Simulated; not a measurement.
**A failed many-body run on SiO2 (Quartz)**

A first try at the G0W0 gap of SiO2 (Quartz), what the program said, and an input that works.

Main program and level: unnamed code; G0W0 on LDA, plane waves, PAW.

**1. Starting point**

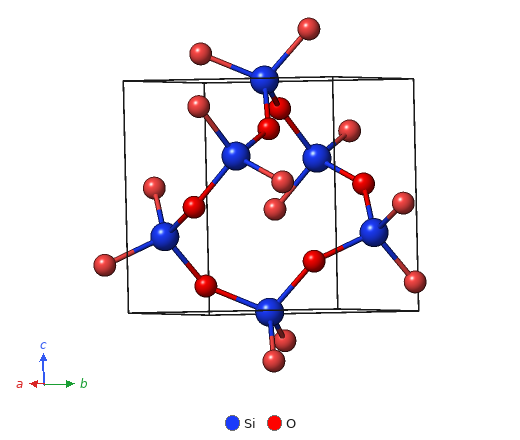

The cell as given, slightly off an axis (silicon blue, oxygen red). Some periodic images of atoms are drawn too.

The cell and positions come from the Crystallography Open Database and are kept as given unless a step says otherwise. The default PAW set here is soft_2. Its files were made with PBE.

**2. First try**

Input file input.yaml:

```yaml
crystal:
  lattice:
    - [4.9158, 0.0, 0.0]
    - [-2.4579, 4.2572076799, 0.0]
    - [0.0, 0.0, 5.4091]
  atoms:
    - { symbol: Si, position: [0.5303, 0.0, 0.3333333333] }
    - { symbol: Si, position: [0.0, 0.5303, 0.6666666667] }
    - { symbol: Si, position: [0.4697, 0.4697, 0.0] }
    - { symbol: O, position: [0.1462, 0.4142, 0.881] }
    - { symbol: O, position: [0.5858, 0.732, 0.2143333333] }
    - { symbol: O, position: [0.268, 0.8538, 0.5476666667] }
    - { symbol: O, position: [0.4142, 0.1462, 0.119] }
    - { symbol: O, position: [0.732, 0.5858, 0.7856666667] }
    - { symbol: O, position: [0.8538, 0.268, 0.4523333333] }
kpoints:
  mp_grid: { grid: [1, 1, 1] }
hamiltonian:
  xc: lda
scf:
  occupations: { method: fixed }
gw:
  n_empty_bands: 183
  ecut_chi: 80
  qp_bands: [v3, c3]
  qp_kpoints: band_edges
  screening: { model: contour_deformation }
```

The run is started by

```console
$ dft run input.yaml --threads 3 --pin off --max-ram 92160MiB --backend cuda --events-out ev --progress --plain --runs-dir out --devices 1 --max-vram 13GiB
```

Numbers of over 12 decimals in the logs are rounded to 6 here.

Output:

```text
GPUs: using 1 of 1 available (devices: 1).
Engine: dft, x86_64-unknown-linux-gnu
Pseudopotentials: kind: paw
Pseudopotential: Si, paw, valence charge 4, recommended cutoff 420 eV (normal), Si.paw
Pseudopotential: O, paw, valence charge 6, recommended cutoff 420 eV (normal), O.paw
Functional definition: SPW92
  exchange = slater_x
  correlation = pw_c
device memory: the entry about to start is reckoned to put 0.7 GiB on a device that reports 55.4 GiB free (of which the cap on the GPU budget leaves the run 13.0 GiB)
GPU FFT provider: cuFFT
GPU libraries: cuBLAS 13.8.2, cuFFT 12.4.0, cuSOLVER 12.3.4
Crystal: 9 atoms, lattice volume = 113.199 Å³
Basis set: ecut = 420 eV, 2209 PW (Γ)
Bands: 33, of which v1, the nominal top of the filled ones, is band 24 counted from 1 (23 counted from 0)
Symmetry: 6 space group operations
Space group: P3121 (ITA 152), of the structure as read, at distance tolerance 4.8e-5 Å
k-points: 1
Non-local potential: Si, projectors of the file, l = 0: 2, l = 1: 2, l = 2: 2
Non-local potential: O, projectors of the file, l = 0: 2, l = 1: 2, l = 2: 1
PAW form: soft (Blöchl's): semilocal exchange-correlation on the pseudo side does not see the compensation charge
PAW frozen core: Si, regenerated for the run's functional, and the local potential with it (the file was generated under x = pbe(κ = 0.804, μ = 0.219515), c = pbe(β = 0.066725))
PAW frozen core: O, regenerated for the run's functional, and the local potential with it (the file was generated under x = pbe(κ = 0.804, μ = 0.219515), c = pbe(β = 0.066725))
PAW one-centre angular grid: Si, 110 points (default); XC on 64 Gauss nodes
PAW one-centre angular grid: O, 110 points (default); XC on 64 Gauss nodes
Initial density: superposition of atomic densities (neutral atoms: chi_scale 0, normalization atom), corrected by the library's trained network
Initial wavefunctions: pseudopotential atomic-orbital guess
GPU buffer pool allocated for 51840 grid points (all kernels)
GPU transforms: local potential and band sums: pruned to the plane-wave sphere, on 36×36×40
Functional: x = slater, c = lda
SCF iter   1: F=—  HF=-5167.633416 eV  |F-HF|=—  |Δ(HF+E_count)|=         —  Δρ=1.47e-2  dr2=1.92e-1  ethr=1.77e-3  ⟨swp⟩=5.0  Hψ=152  notcnv=0  defer=5
preconditioner: auto → Resta (q_TF=auto, 2.365 Å⁻¹)  ε∞=3.1  [insulator: Δε(μ)=5.926 eV  Ē_g=16.555 eV  n_scr=22 (ndim 8)  ℏωp=24.2 eV  f_vac=0.113  ε∞_Penn≈3.1]
SCF iter   2: F=—  HF=-5167.579175 eV  |F-HF|=—  |Δ(HF+E_count)|=   5.42e-2  Δρ=4.35e-3  dr2=1.03e-2  ethr=3.99e-4  ⟨swp⟩=3.0  Hψ=68  notcnv=0  defer=6
SCF iter   3: F=—  HF=-5167.575987 eV  |F-HF|=—  |Δ(HF+E_count)|=   3.19e-3  Δρ=1.95e-3  dr2=3.19e-3  ethr=2.15e-5  ⟨swp⟩=3.0  Hψ=50  notcnv=0  defer=6
SCF iter   4: F=—  HF=-5167.574979 eV  |F-HF|=—  |Δ(HF+E_count)|=   1.01e-3  Δρ=2.30e-4  dr2=7.61e-5  ethr=6.64e-6  ⟨swp⟩=2.0  Hψ=42  notcnv=0  defer=6
SCF iter   5: F=—  HF=-5167.574998 eV  |F-HF|=—  |Δ(HF+E_count)|=   1.87e-5  Δρ=4.78e-5  dr2=2.42e-6  ethr=1.58e-7  ⟨swp⟩=2.0  Hψ=43  notcnv=0  defer=6
SCF iter   6: F=-5167.574998 eV  HF=-5167.574998 eV  |F-HF|=1.31e-8  |Δ(HF+E_count)|=   4.69e-7  Δρ=8.13e-6  dr2=7.13e-8  ethr=2.08e-10  ⟨swp⟩=12.0  Hψ=195  notcnv=0
SCF 1 converged in 6 iterations: F = -5167.574998 eV  dr2 = 7.13e-8
[...]
device memory: the entry about to start is reckoned to put 0.9 GiB on a device that reports 56.7 GiB free (of which the cap on the GPU budget leaves the run 13.0 GiB)
NSCF: frozen V_eff on 1 k-points
[...]
device memory: the entry about to start is reckoned to put 1.4 GiB on a device that reports 57.3 GiB free (of which the cap on the GPU budget leaves the run 13.0 GiB)
NSCF: frozen V_eff on 1 k-points
G₀W₀ screening: q 1/1
G₀W₀ self-energy: k 1/1
device memory: the entry about to start is reckoned to put 0.5 GiB on a device that reports 55.5 GiB free (of which the cap on the GPU budget leaves the run 13.0 GiB)
NSCF: frozen V_eff on 1 k-points
device memory: the entry about to start is reckoned to put 0.5 GiB on a device that reports 55.4 GiB free (of which the cap on the GPU budget leaves the run 13.0 GiB)
NSCF: frozen V_eff on 1 k-points
device memory: the entry about to start is reckoned to put 0.5 GiB on a device that reports 55.4 GiB free (of which the cap on the GPU budget leaves the run 13.0 GiB)
NSCF: frozen V_eff on 1 k-points
device memory: the entry about to start is reckoned to put 0.5 GiB on a device that reports 55.8 GiB free (of which the cap on the GPU budget leaves the run 13.0 GiB)
NSCF: frozen V_eff on 1 k-points
device memory: the entry about to start is reckoned to put 0.5 GiB on a device that reports 56.0 GiB free (of which the cap on the GPU budget leaves the run 13.0 GiB)
NSCF: frozen V_eff on 1 k-points
SCF converged after 6 iterations
Free energy (F): -5167.574998 eV
Harris-Foulkes:  -5167.574998 eV  (|F-HF|=1.31e-8)
Internal energy: -5167.574998 eV  (E = F + TS)
E sigma→0 (E₀):  -5167.574998 eV
Fermi energy:    1.881065 eV
--- Per-component energies (eV) ---
  E_band       = -219.001503
  E_kinetic    = 1202.157635
  E_local      = -2959.076221  (includes V_loc(G=0)·N_el)
  E_nonlocal   = 376.727228
  E_hartree    = 1052.234058
  E_xc         = -601.713942
  E_vxc        = -704.104117  (∫ρ·V_xc dr)
  E_paw        = -2349.779416  (= ΣΔE_a)
  E_vpaw       = -239.197834  (= ΣTr[D̂ρ^β])
  E_aug_tail   = 0.016041  (compensation charges beyond the density's cutoff)
  E_ewald      = -1888.974903
  E_core_change = 0.834521  (= ΣΔE_core)
  E_smearing   = -0.000000  (= −TS)
  E_closure    = -0.000000  (closes the sum)
  Σ components = -5167.574998   (vs F -5167.574998, Δ=0.00e0)
--- Band table (eV) ---
  k-point 0: bands = [... 20 lower, 1.1891, 1.5125, 1.8811, 1.8811, 7.9443, 11.2013, 11.2013, 11.6843, ... 5 higher]
--- G₀W₀: contour deformation, 5 samples at zero and on the imaginary axis and 1 off it, 1 q-point, 183 empty bands' worth ---
  eigenvalues of the whole cell's RPA ε∞ on this k-mesh (on a slab, of 1 + 4πα/V) = 2.7415, 2.7993, 2.7993; static W/v taken at q = 0 is 0.359269
  bands read: the sum over 207 bands ends inside a degenerate multiplet in 1 slot, whose members it reads at an even weight; the widest, k=0: bands 207 to 208 (counted from 1) at 1/2 each
  gw.qp_kpoints: band_edges: 1 of 1 stored k-point solved, in 1 pass; an edge of the gap read off the rows below is read off those points alone
    ik  band        ε_KS         Σx   Σc(E_QP)       V_xc       Z   E_QP_lin       E_QP  E_QP is
     0    22      1.5125   -26.7954     5.0496   -20.3846  0.7839     0.1289     0.1513  root
     0    23      1.8811   -26.6827     4.9653   -20.4086  0.7856     0.5521     0.5723  root
     0    24      1.8811   -26.6827     4.9653   -20.4086  0.7856     0.5521     0.5723  root
     0    25      7.9443    -7.1155    -4.2320   -12.7458  0.8314     9.3625     9.3426  root
     0    26     11.2013    -6.2238    -4.5069   -12.4512  0.8252    12.9562    12.9218  root
     0    27     11.2013    -6.2238    -4.5069   -12.4512  0.8252    12.9562    12.9218  root
```

Wall time 9.7 s (1 × NVIDIA H100 80GB HBM3 (shared by 6 runs) with 3 threads of AMD EPYC 7R13 (Zen 3), shared host); peak memory 1 GiB.

The column dr2 measures how far the density is from self-consistency, as an energy; F and HF (Harris–Foulkes) agree once it is small.

Q: What is the fault?

The run ended normally, though the input holds a fault or crude settings.

The fault: G0W0 on a mesh far too coarse. So few points can't sample the density or the screening, and the band edges may lie elsewhere in the zone.

It printed a gap of 8.77 eV, which is an artefact of the settings.

**3. A better input**

Now the one-shot GW correction: screening in the RPA, then the self-energy of the levels asked for.

Edit input.yaml of step 2 so:

```diff
@@ -16,3 +16,3 @@
 kpoints:
-  mp_grid: { grid: [1, 1, 1] }
+  mp_grid: { grid: [6, 6, 4] }
 hamiltonian:
@@ -22,4 +22,4 @@
 gw:
-  n_empty_bands: 183
-  ecut_chi: 80
+  n_empty_bands: 288
+  ecut_chi: 108
   qp_bands: [v3, c3]
```

Output:

```text
GPUs: using 1 of 1 available (devices: 1).
[...]
GPU FFT provider: cuFFT
GPU libraries: cuBLAS 13.8.2, cuFFT 12.4.0, cuSOLVER 12.3.4
Crystal: 9 atoms, lattice volume = 113.199 Å³
Basis set: ecut = 420 eV, 2209 PW (Γ)
Bands: 33, of which v1, the nominal top of the filled ones, is band 24 counted from 1 (23 counted from 0)
[... 1 set-up line as in the run before ...]
[...]
k-points: 24 of 144 (time reversal used)
[...]
GPU buffer pool allocated for 51840 grid points (all kernels)
[...]
SCF iter   1: F=—  HF=-5168.209528 eV  |F-HF|=—  |Δ(HF+E_count)|=         —  Δρ=1.40e-2  dr2=1.99e-1  ethr=1.77e-3  ⟨swp⟩=5.0  Hψ=3657  notcnv=0  defer=147
[...]
SCF iter   6: F=-5168.150843 eV  HF=-5168.150843 eV  |F-HF|=2.56e-8  |Δ(HF+E_count)|=   4.31e-7  Δρ=4.95e-6  dr2=2.34e-8  ethr=2.08e-10  ⟨swp⟩=11.3  Hψ=3463  notcnv=0
SCF 1 converged in 6 iterations: F = -5168.150843 eV  dr2 = 2.34e-8
[...]
0    22      1.5004   -26.2764     4.3255   -20.3813  0.8038    -0.0904    -0.0691  root
     0    23      1.8685   -26.1664     4.2399   -20.4056  0.8055     0.3284     0.3477  root
     0    24      1.8685   -26.1664     4.2399   -20.4056  0.8055     0.3284     0.3477  root
     0    25      7.9425    -7.7374    -3.4705   -12.7240  0.8656     9.4703     9.4585  root
     0    26     11.2105    -6.5907    -3.9562   -12.4367  0.8564    13.1232    13.1003  root
     0    27     11.2105    -6.5907    -3.9562   -12.4367  0.8564    13.1232    13.1003  root
     1    22      1.6552   -26.3975     4.3170   -20.5319  0.8042     0.0861     0.1066  root
     1    23      1.9661   -26.4774     4.2881   -20.6731  0.8048     0.4307     0.4499  root
[...]
22    24      1.9901   -26.4853     4.2678   -20.7140  0.8054     0.4680     0.4866  root
    22    25     10.9360    -9.7613    -4.0973   -15.9739  0.8456    13.0812    13.0512  root
    22    26     11.1274    -7.0481    -3.7244   -12.5429  0.8561    12.9178    12.8977  root
    22    27     11.5275    -8.4874    -3.8132   -14.2635  0.8480    13.5163    13.4903  root
[key lines of the parts left out:]
SCF converged after 6 iterations
Free energy (F): -5168.150843 eV
Fermi energy:    2.193630 eV
```

Elapsed: 66 s, on 1 × NVIDIA H100 80GB HBM3 (shared by 6 runs) with 3 threads; peak memory 1.7 GiB; 99 s of CPU time.

Numbers from this step:

| Quantity | Value |
| --- | --- |
| bands summed | 312 |
| RPA ε∞ on this mesh (eigenvalues) | 2.406, 2.406, 2.437 |
| plane waves in the screening matrix | 303 |
| q-points in the mesh | 144 |
| G0W0 gap on the mesh | 8.736 eV |
| k of the valence top | 0.3333, 0.3333, 0 |
| k of the conduction bottom | 0, 0, 0 |
| starting gap on the mesh | 5.749 eV |
| Z at the valence top | 0.8057 |
| Z at the conduction bottom | 0.8656 |
| least direct G0W0 gap on the computed points | 9.111 eV |

The gap on the mesh goes from 5.75 eV to 8.74 eV, a correction of +2.99 eV. Between the two edge states, bare exchange in place of the xc potential would open the gap by 10.72 eV, and correlation takes back 7.74 eV.

**4. What came out**

| Property | Result |
| --- | --- |
| first try | converged after 9.7 s |
| better run | G0W0 gap on the mesh 8.74 eV (6×6×4 mesh, 288 empty bands, screening to 108 eV) |

In words: The second run differs in: mesh, empty bands and screening cutoff (eV). Bands and cutoff are finite, so the gap is not at the basis limit. The miss can reach some tenths of an eV and take either sign; the mesh is an error of its own.

[Paths, hosts, dates, memory and timing lines, banners, echoed tables and standing remarks are left out of the program output.]

[Logs are printed without paths, hosts, clocks, repeated set-up lines and the standing remarks that a program may print on its own settings, such as how far it seeks lower states.]

[Runs of the session that timed out or met a known fault of the program may be left out.]

[Cells called generated may have been cut or substituted from an entry of the Crystallography Open Database or the Materials Project.]

[Hosts, paths, dates, database ids (printed as entryN), source tags and the programs' standing remarks are cut or masked in the printed files.]
